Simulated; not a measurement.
Geometry relaxation of Ga4N5 (part 1 of 4)

System: Ga4N5 (slab, 9 atoms in the cell).
Method: DFT PBE, scalar-relativistic, plane waves, PAW, PAW set soft_1, spin-polarised.

The structure derives from an entry of the Crystallography Open Database. The input holds or restrains some coordinates. Forces given for the steps count only the free coordinates. Figures and captions count atoms from 1; the log counts them from 0 in places.

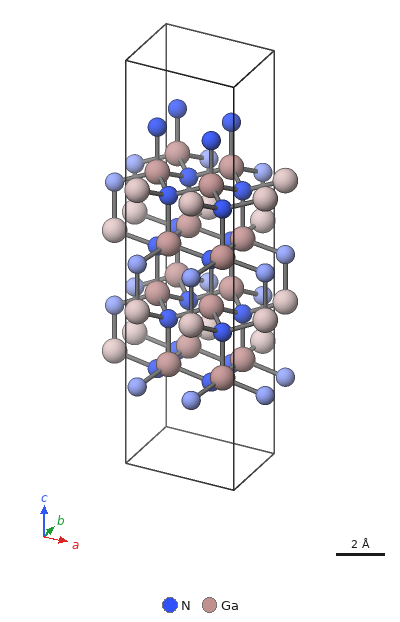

The input geometry (ball-and-stick view of the 2 × 2 repeat of the cell, with the vacuum cut short, seen slightly off an axis; neighbours outside the cell are drawn fainter). An atom can appear more than once, as a periodic image. Near neighbours in the periodic cell (some may lie outside the picture): N has 3 Ga at 1.97 Å; Ga has 4 N at 1.94 to 2.09 Å; N has 4 Ga at 1.94 to 2.09 Å; N has 1 Ga at 1.94 Å.

The input:
```yaml
crystal:
  lattice:
    - [3.2186527295, 0.0, 0.0]
    - [-1.6093263648, 2.7874350297, 0.0]
    - [0.0, 0.0, 24.0281843518]
  atoms:
    - { symbol: "N", position: [0.3333333333, 0.6666666667, 0.1664711716] }
    - { symbol: Ga, position: [0.6666666667, 0.3333333333, 0.1933710436] }
    - { symbol: "N", position: [0.6666666667, 0.3333333333, 0.2755823724] }
    - { symbol: Ga, position: [0.3333333333, 0.6666666667, 0.3024822443] }
    - { symbol: "N", position: [0.3333333333, 0.6666666667, 0.3877397629] }
    - { symbol: Ga, position: [0.6666666667, 0.3333333333, 0.4109598618] }
    - { symbol: "N", position: [0.6666666667, 0.3333333333, 0.497742684] }
    - { symbol: Ga, position: [0.3333333333, 0.6666666667, 0.5213953817] }
    - { symbol: "N", position: [0.3333333333, 0.6666666667, 0.6021338999], spin: 3.0 }
basis:
  ecutwfc: 420
kpoints:
  mp_grid: { grid: [9, 9, 1] }
hamiltonian:
  xc: pbe
  pseudopotentials: { kind: paw, paw: { folder: soft_1 } }
scf:
  occupations: { method: gaussian, width: 0.05 }
output:
  forces: true
  eigenvalues: true
  populations: true
magnetization:
  spin_polarized: true
relax:
  adjacent_minimum: "off"
  f_tol: 0.025
  max_steps: 16
  constraints: [{ sites: [0, 1, 2, 3, 4, 5, 6, 7] }, { sites: [8], fix: xy }]
efield:
  axis: 3
  dipole_correction: true
  ramp_width: 0.04
```

Hardware: 2 threads of AMD EPYC (Zen 5), 32 GiB of memory available, shared host.

Launched with:
```bash
dft run input.yaml --threads 2 --pin off --max-ram 6144MiB --backend cpu --events-out ev --progress --plain --runs-dir out
```

The program's output:
```
Engine: dft, x86_64-unknown-linux-gnu
Pseudopotentials: kind: paw
Pseudopotential: N, paw, valence charge 5, recommended cutoff 420 eV (normal), [file]
Pseudopotential: Ga, paw, valence charge 13, recommended cutoff 420 eV (normal), [file]
Functional definition: PBE
  parameter kappa = 0.804
  parameter beta = 0.06672455060314922
  exchange = pbe_x(kappa = kappa, mu = beta*pi^2/3)
  correlation = pbe_c(beta = beta)
Crystal: 9 atoms, lattice volume = 215.576 Å³
Basis set: ecut = 420 eV, 4317 PW (Γ), exchange–correlation on 48×48×324 points (8 copies of the dense FFT grid, shifted against one another)
Bands: 49, of which v1, the nominal top of the filled ones, is band 39 counted from 1 (38 counted from 0)
Symmetry: 6 space group operations
k-points: 12 of 81 (time reversal used)
Non-local potential: N, projectors of the file, l = 0: 2, l = 1: 2, l = 2: 1
Non-local potential: Ga, projectors of the file, l = 0: 2, l = 1: 2, l = 2: 3, l = 3: 1
PAW form: soft (Blöchl's): semilocal exchange-correlation on the pseudo side does not see the compensation charge
PAW one-centre angular grid: N, 110 points (default); XC on 64 Gauss nodes
PAW one-centre angular grid: Ga, 590 points (default); XC on 64 Gauss nodes
Initial density: superposition of atomic densities (neutral atoms: chi_scale 0, normalization atom)
Starting moments: Σ|m| = 3 μB on 1 of 9 sites
Initial wavefunctions: pseudopotential atomic-orbital guess
Functional: x = pbe(κ = 0.804, μ = 0.2195149727645171), c = pbe(β = 0.06672455060314922)
```
